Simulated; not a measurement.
# Geometry relaxation of BN (part 1 of 2)

System: BN (R3m, 2 atoms in the cell).
Method: DFT PBE+D3(BJ), scalar-relativistic, plane waves, PAW, no spin polarisation.

The structure derives from a Materials Project entry. It belongs to a series of runs on one base structure; here: relaxed at 1 GPa.

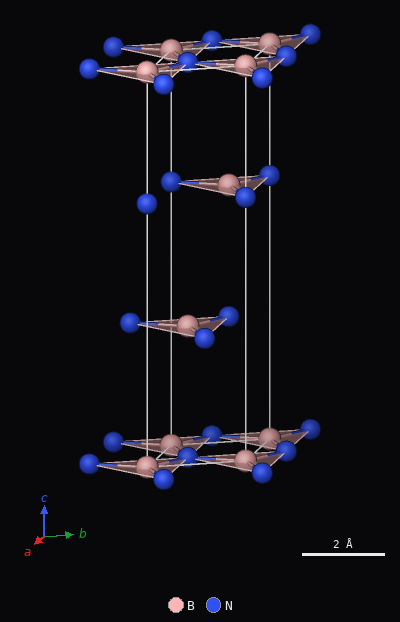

**Figure 1.** The starting structure (polyhedral view of the cell 3 times as large as that of the calculation, set on its symmetry axes, seen slightly off an axis; polyhedra are completed across the faces of the cell).

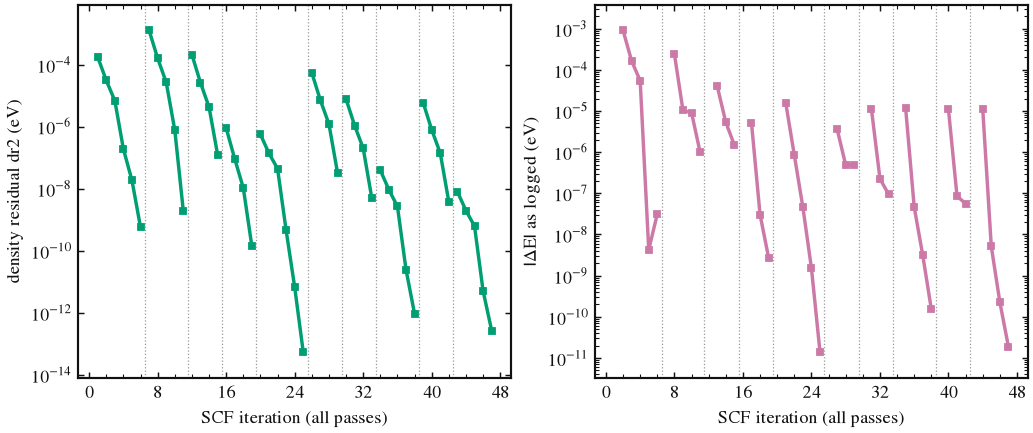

**Figure 2.** Convergence of the self-consistent field: density residual dr2 and size of the energy change against the SCF iteration. The dotted lines part the SCF passes of the relaxation: geometry steps, rejected trials and re-solves on a re-selected basis. The 10 passes take 4 to 6 iterations each, 47 in all.

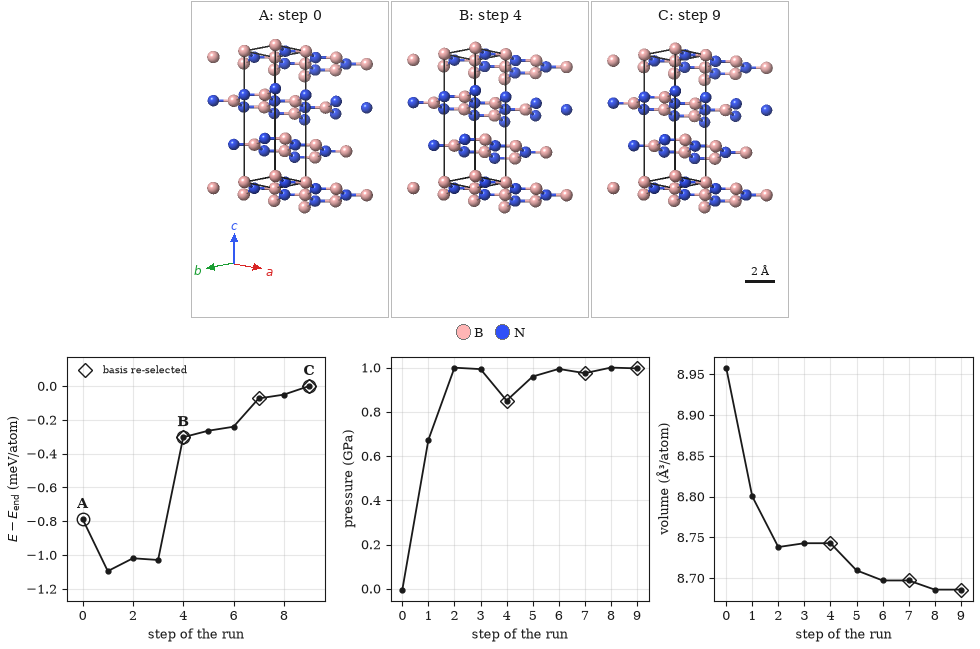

**Figure 3.** Frames of the relaxation (ball-and-stick view of the cell 3 times as large as that of the calculation, set on its symmetry axes, repeated 3 × 2 × 1, seen at an oblique angle) above the curves, on which the letters mark them (the first geometry is step 0 here and step 1 in the log).

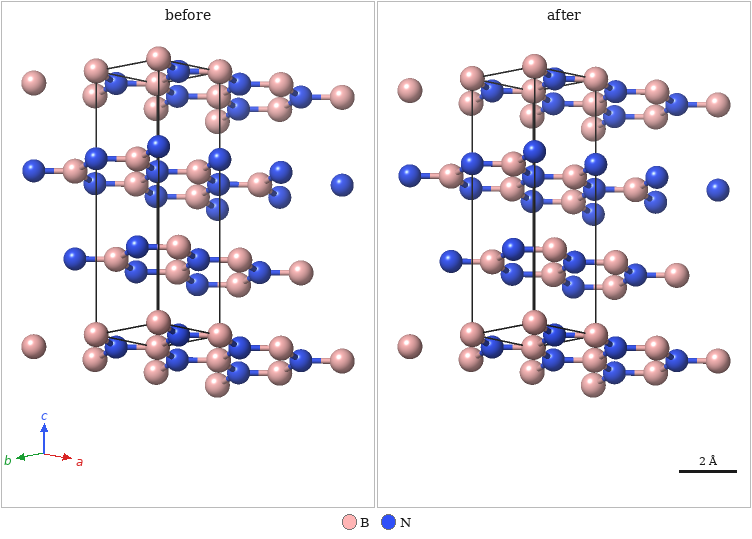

**Figure 4.** Before (left) and after (right) the relaxation, at one scale (ball-and-stick view of the cell 3 times as large as that of the calculation, set on its symmetry axes, repeated 3 × 2 × 1, seen at an oblique angle). No atom moves by more than 0.005 Å relative to the cell. The drawn cell changes as follows: a = b 2.506 → 2.504 Å (−0.1 %), c 9.882 → 9.600 Å (−2.8 %); the volume changes by −3.0 %. The space group stays R3m (No. 160). Over 6 geometry steps the energy rises by 0.7 meV per atom. With the target pressure of 1 GPa, the enthalpy E + pV changes by −1.0 meV per atom. Largest force component: 0.00015 eV/Å at the start, under 0.0001 eV/Å at the end. The pressure goes from 0.00 to 1.00 GPa. 2 further SCFs at an unchanged geometry re-selected the plane-wave basis for the new cell. The energy change given includes the shifts at the re-selections in mid-walk, which come without any move. A last SCF at the same geometry on a re-selected plane-wave basis shifts the energy by +0.1 meV per atom. (Atoms are counted from 1 in the order of the input.)

The input that produced these results follows, with the program's output.

The input:
```yaml
crystal:
  lattice:
    - [1.2530563199, 0.7234524036, 3.293923751]
    - [-1.2530563199, 0.7234524036, 3.293923751]
    - [0.0, -1.4469048072, 3.293923751]
  atoms:
    - { symbol: B, position: [0.999697342, 0.999697342, 0.999697342] }
    - { symbol: "N", position: [0.332735658, 0.332735658, 0.332735658] }
basis:
  ecutwfc: 420
kpoints:
  mp_grid: { grid: [12, 12, 12] }
hamiltonian:
  xc: pbe
  dispersion: d3bj
scf:
  occupations: { method: fixed }
output:
  forces: true
  stress: true
  eigenvalues: true
relax:
  adjacent_minimum: "off"
  f_tol: 0.001
  max_steps: 60
  cell: { stress_tol: 0.02, p_target: 1.0 }
```

Run as:
```bash
dft run input.yaml --threads 1 --pin off --max-ram 3072MiB --backend cpu --events-out ev --progress --plain --runs-dir out
```

What the program printed:
```
basis.fft_grid_basis auto: the FFT boxes are laid along the combinations [[1, 0, -1], [0, 1, -1], [0, 0, 1]] of the cell's own vectors, 2.506, 2.506 and 3.598 Å long. The dense box has 18×18×25 points. Along the cell's own vectors, as sized, it would have 25×25×25, 1.93 times as many. Of the 6 symmetry operations that the crystal satisfies within crystal.symmetry.tolerance (time reversal apart; of a slab, those that keep its plane) the dense box along the cell's own vectors carries 6, and the one as laid loses 4 of those. basis.fft_grid_basis: typed keeps the cell's own vectors: state it where this run's energies or levels are differenced outside the engine with another run's, or held beside a run that keeps those vectors.
Engine: dft, x86_64-unknown-linux-gnu
Pseudopotentials: kind: paw
Pseudopotential: B, paw, valence charge 3, recommended cutoff 420 eV (normal), B.paw
Pseudopotential: N, paw, valence charge 5, recommended cutoff 420 eV (normal), N.paw
Functional definition: PBE
  parameter kappa = 0.804
  parameter beta = 0.06672455060314922
  exchange = pbe_x(kappa = kappa, mu = beta*pi^2/3)
  correlation = pbe_c(beta = beta)
Crystal: 2 atoms, lattice volume = 17.916 Å³
Basis set: ecut = 420 eV, 347 PW (Γ), FFT grids on a1−a3, a2−a3, a3, exchange–correlation on 36×36×50 points (8 copies of the dense FFT grid, shifted against one another)
Bands: 8, of which v1, the nominal top of the filled ones, is band 4 counted from 1 (3 counted from 0)
Symmetry: 6 space group operations
Space group: R3m (ITA 160), of the structure as read, at distance tolerance 2.6e-5 Å
k-points: 189 of 1728 (time reversal used)
Non-local potential: B, projectors of the file, l = 0: 2, l = 1: 2, l = 2: 1
Non-local potential: N, projectors of the file, l = 0: 2, l = 1: 2, l = 2: 1
PAW form: soft (Blöchl's): semilocal exchange-correlation on the pseudo side does not see the compensation charge
PAW one-centre angular grid: B, 110 points (default); XC on 64 Gauss nodes
PAW one-centre angular grid: N, 110 points (default); XC on 64 Gauss nodes
Initial density: superposition of atomic densities (neutral atoms: chi_scale 0, normalization atom), corrected by the library's trained network
Initial wavefunctions: pseudopotential atomic-orbital guess
Functional: x = pbe(κ = 0.804, μ = 0.2195149727645171), c = pbe(β = 0.06672455060314922)
SCF iter   1: F=—  HF=-542.685740 eV  |F-HF|=—  |Δ(HF+E_count)|=         —  Δρ=1.66e-3  dr2=1.75e-4  ethr=1.77e-3  ⟨swp⟩=4.0  Hψ=8560  notcnv=0  defer=301
preconditioner: auto → none  [insulator: Δε(μ)=4.227 eV  Ē_g=18.621 eV  n_scr=2 (ndim 8)  ℏωp=24.8 eV  f_vac=0.000  ε∞_Penn≈2.8]
SCF iter   2: F=—  HF=-542.686650 eV  |F-HF|=—  |Δ(HF+E_count)|=   9.10e-4  Δρ=8.57e-4  dr2=3.09e-5  ethr=2.19e-6  ⟨swp⟩=2.0  Hψ=4165  notcnv=0  defer=371
SCF iter   3: F=—  HF=-542.686815 eV  |F-HF|=—  |Δ(HF+E_count)|=   1.65e-4  Δρ=4.23e-4  dr2=6.86e-6  ethr=3.86e-7  ⟨swp⟩=2.0  Hψ=2412  notcnv=0  defer=325
SCF iter   4: F=—  HF=-542.686870 eV  |F-HF|=—  |Δ(HF+E_count)|=   5.46e-5  Δρ=4.35e-5  dr2=1.89e-7  ethr=8.58e-8  ⟨swp⟩=2.0  Hψ=2612  notcnv=0  defer=378
iter 5 did not close the SCF: its close was put off for the readings that it lacked (scf_convergence_deferred on its scf_iter line)
SCF iter   5: F=-542.686870 eV  HF=-542.686870 eV  |F-HF|=2.66e-8  |Δ(HF+E_count)|=   4.26e-9  Δρ=1.57e-5  dr2=1.84e-8  ethr=2.37e-9  ⟨swp⟩=2.0  Hψ=2268  notcnv=0  defer=377
SCF iter   6: F=-542.686870 eV  HF=-542.686870 eV  |F-HF|=2.27e-10  |Δ(HF+E_count)|=   3.14e-8  Δρ=2.56e-6  dr2=5.66e-10  ethr=2.30e-10  ⟨swp⟩=4.9  Hψ=8269  notcnv=0
SCF 1 converged in 6 iterations: F = -542.686870 eV  dr2 = 5.66e-10
  greatest PAW one-centre occupation: 0.797 electrons in one spin orbital (limit 2), on the N atom at site 1 (counted from 0), in its partial waves of l = 0
relax step   1: F+E_penalty+E_count = -542.68686956 eV  Δ(F+E_penalty+E_count) = +0.000e0 eV  max|allowed force component| = 1.489e-4 eV/Å  Δτ_max = 0.0000 Å  P = -0.004 GPa  Ω = 17.916 Å³  (6 SCF iters, dr2 threshold 1.00e-7 eV, accepted)
Crystal: 2 atoms, lattice volume = 17.600 Å³
Initial density: handed on by an earlier stage of this run
Initial wavefunctions: those handed on with the density
iter 1 solved again at ethr=1.45e-5 eV; its pass at ethr=3.10e-3 eV (dr2=1.16e-3 eV) is discarded
SCF iter   1: F=—  HF=-542.687706 eV  |F-HF|=—  |Δ(HF+E_count)|=         —  Δρ=2.28e-3  dr2=1.27e-3  ethr=1.45e-5  ⟨swp⟩=1.4  Hψ=11673  notcnv=0  defer=342
preconditioner: auto → none  [insulator: Δε(μ)=4.211 eV  Ē_g=18.709 eV  n_scr=2 (ndim 8)  ℏωp=25.0 eV  f_vac=0.000  ε∞_Penn≈2.8]
SCF iter   2: F=—  HF=-542.687466 eV  |F-HF|=—  |Δ(HF+E_count)|=   2.40e-4  Δρ=1.15e-3  dr2=1.60e-4  ethr=1.45e-5  ⟨swp⟩=2.8  Hψ=2582  notcnv=0  defer=371
SCF iter   3: F=—  HF=-542.687476 eV  |F-HF|=—  |Δ(HF+E_count)|=   1.03e-5  Δρ=3.95e-4  dr2=2.67e-5  ethr=2.00e-6  ⟨swp⟩=2.7  Hψ=2533  notcnv=0  defer=369
SCF iter   4: F=—  HF=-542.687485 eV  |F-HF|=—  |Δ(HF+E_count)|=   9.13e-6  Δρ=1.00e-4  dr2=7.74e-7  ethr=3.34e-7  ⟨swp⟩=3.0  Hψ=2329  notcnv=0  defer=371
SCF iter   5: F=-542.687486 eV  HF=-542.687486 eV  |F-HF|=1.28e-9  |Δ(HF+E_count)|=   9.91e-7  Δρ=4.35e-6  dr2=1.86e-9  ethr=2.50e-9  ⟨swp⟩=6.8  Hψ=9050  notcnv=0
SCF 2 converged in 5 iterations: F = -542.687486 eV  dr2 = 1.86e-9
relax step   2: F+E_penalty+E_count = -542.68748640 eV  Δ(F+E_penalty+E_count) = -6.168e-4 eV  max|allowed force component| = 7.292e-3 eV/Å  Δτ_max = 0.0000 Å  P = +0.674 GPa  Ω = 17.600 Å³  energy of the carried Pulay correction = +1.303e-3 eV  (5 SCF iters, dr2 threshold 2.00e-7 eV, accepted)
Crystal: 2 atoms, lattice volume = 17.476 Å³
iter 1 solved again at ethr=3.01e-6 eV; its pass at ethr=3.10e-3 eV (dr2=2.41e-4 eV) is discarded
SCF iter   1: F=—  HF=-542.687367 eV  |F-HF|=—  |Δ(HF+E_count)|=         —  Δρ=9.33e-4  dr2=2.09e-4  ethr=3.01e-6  ⟨swp⟩=2.0  Hψ=11557  notcnv=0  defer=370
preconditioner: auto → none  [insulator: Δε(μ)=4.185 eV  Ē_g=18.732 eV  n_scr=2 (ndim 8)  ℏωp=25.1 eV  f_vac=0.000  ε∞_Penn≈2.8]
SCF iter   2: F=—  HF=-542.687327 eV  |F-HF|=—  |Δ(HF+E_count)|=   4.00e-5  Δρ=4.62e-4  dr2=2.60e-5  ethr=2.62e-6  ⟨swp⟩=2.4  Hψ=2384  notcnv=0  defer=330
SCF iter   3: F=—  HF=-542.687333 eV  |F-HF|=—  |Δ(HF+E_count)|=   5.32e-6  Δρ=1.58e-4  dr2=4.26e-6  ethr=3.25e-7  ⟨swp⟩=2.5  Hψ=2257  notcnv=0  defer=1
SCF iter   4: F=-542.687334 eV  HF=-542.687334 eV  |F-HF|=1.44e-7  |Δ(HF+E_count)|=   1.48e-6  Δρ=4.01e-5  dr2=1.25e-7  ethr=2.50e-9  ⟨swp⟩=5.0  Hψ=9504  notcnv=0
SCF 3 converged in 4 iterations: F = -542.687334 eV  dr2 = 1.25e-7
relax step   3: F+E_penalty+E_count = -542.68733437 eV  Δ(F+E_penalty+E_count) = +1.520e-4 eV  max|allowed force component| = 1.896e-3 eV/Å  Δτ_max = 0.0005 Å  P = +1.000 GPa  Ω = 17.476 Å³  energy of the carried Pulay correction = +1.819e-3 eV  (4 SCF iters, dr2 threshold 2.00e-7 eV, accepted)
Crystal: 2 atoms, lattice volume = 17.486 Å³
iter 1 solved again at ethr=1.47e-8 eV; its pass at ethr=3.10e-3 eV (dr2=1.17e-6 eV) is discarded
SCF iter   1: F=—  HF=-542.687349 eV  |F-HF|=—  |Δ(HF+E_count)|=         —  Δρ=6.45e-5  dr2=8.95e-7  ethr=1.47e-8  ⟨swp⟩=2.0  Hψ=11047  notcnv=0
preconditioner: auto → none  [insulator: Δε(μ)=4.181 eV  Ē_g=18.725 eV  n_scr=2 (ndim 8)  ℏωp=25.1 eV  f_vac=0.000  ε∞_Penn≈2.8]
SCF iter   2: F=—  HF=-542.687354 eV  |F-HF|=—  |Δ(HF+E_count)|=   5.12e-6  Δρ=2.48e-5  dr2=9.11e-8  ethr=1.12e-8  ⟨swp⟩=2.4  Hψ=2177  notcnv=0
SCF iter   3: F=—  HF=-542.687354 eV  |F-HF|=—  |Δ(HF+E_count)|=   3.03e-8  Δρ=7.19e-6  dr2=1.05e-8  ethr=1.14e-9  ⟨swp⟩=2.4  Hψ=2195  notcnv=0
SCF iter   4: F=-542.687354 eV  HF=-542.687354 eV  |F-HF|=3.88e-11  |Δ(HF+E_count)|=   2.71e-9  Δρ=1.51e-6  dr2=1.39e-10  ethr=2.12e-11  ⟨swp⟩=6.5  Hψ=8092  notcnv=0
SCF 4 converged in 4 iterations: F = -542.687354 eV  dr2 = 1.39e-10
relax step   4: F+E_penalty+E_count = -542.68735395 eV  Δ(F+E_penalty+E_count) = -1.958e-5 eV  max|allowed force component| = 1.846e-4 eV/Å  Δτ_max = 0.0001 Å  P = +0.993 GPa  Ω = 17.486 Å³  energy of the carried Pulay correction = +1.780e-3 eV  (4 SCF iters, dr2 threshold 1.70e-9 eV, accepted)
Basis set: ecut = 420 eV, 347 PW (Γ), FFT grids on a1−a3, a2−a3, a3, exchange–correlation on 36×36×48 points (8 copies of the dense FFT grid, shifted against one another)
Initial wavefunctions: pseudopotential atomic-orbital guess (no wavefunctions were taken with the density)
iter 1 solved again at ethr=6.97e-8 eV; its pass at ethr=3.10e-3 eV (dr2=5.58e-6 eV) is discarded
SCF iter   1: F=—  HF=-542.685884 eV  |F-HF|=—  |Δ(HF+E_count)|=         —  Δρ=1.59e-4  dr2=5.60e-7  ethr=6.97e-8  ⟨swp⟩=3.2  Hψ=13168  notcnv=0  defer=343
SCF iter   2: F=—  HF=-542.685900 eV  |F-HF|=—  |Δ(HF+E_count)|=   1.56e-5  Δρ=7.83e-5  dr2=1.37e-7  ethr=7.01e-9  ⟨swp⟩=2.6  Hψ=2293  notcnv=0  defer=295
SCF iter   3: F=—  HF=-542.685901 eV  |F-HF|=—  |Δ(HF+E_count)|=   8.48e-7  Δρ=2.48e-5  dr2=4.40e-8  ethr=1.72e-9  ⟨swp⟩=2.1  Hψ=2228  notcnv=0  defer=297
SCF iter   4: F=—  HF=-542.685901 eV  |F-HF|=—  |Δ(HF+E_count)|=   4.57e-8  Δρ=3.04e-6  dr2=4.51e-10  ethr=5.50e-10  ⟨swp⟩=2.0  Hψ=2189  notcnv=0  defer=298
SCF iter   5: F=—  HF=-542.685901 eV  |F-HF|=—  |Δ(HF+E_count)|=   1.52e-9  Δρ=3.22e-7  dr2=6.65e-12  ethr=5.63e-12  ⟨swp⟩=2.2  Hψ=2155  notcnv=0  defer=298
SCF iter   6: F=-542.685901 eV  HF=-542.685901 eV  |F-HF|=2.27e-13  |Δ(HF+E_count)|=  1.38e-11  Δρ=2.39e-8  dr2=5.30e-14  ethr=1.00e-12  ⟨swp⟩=7.3  Hψ=7845  notcnv=0
SCF 5 converged in 6 iterations: F = -542.685901 eV  dr2 = 5.30e-14
```

Time and hardware: the PBE+D3(BJ) cell relaxation behind this (2 atoms in its input) took 39 s (wall time) on one thread of AMD EPYC 7R43 (Zen 3), with a peak memory of 0.38 GiB. The host was shared with other jobs. The program was a development build.
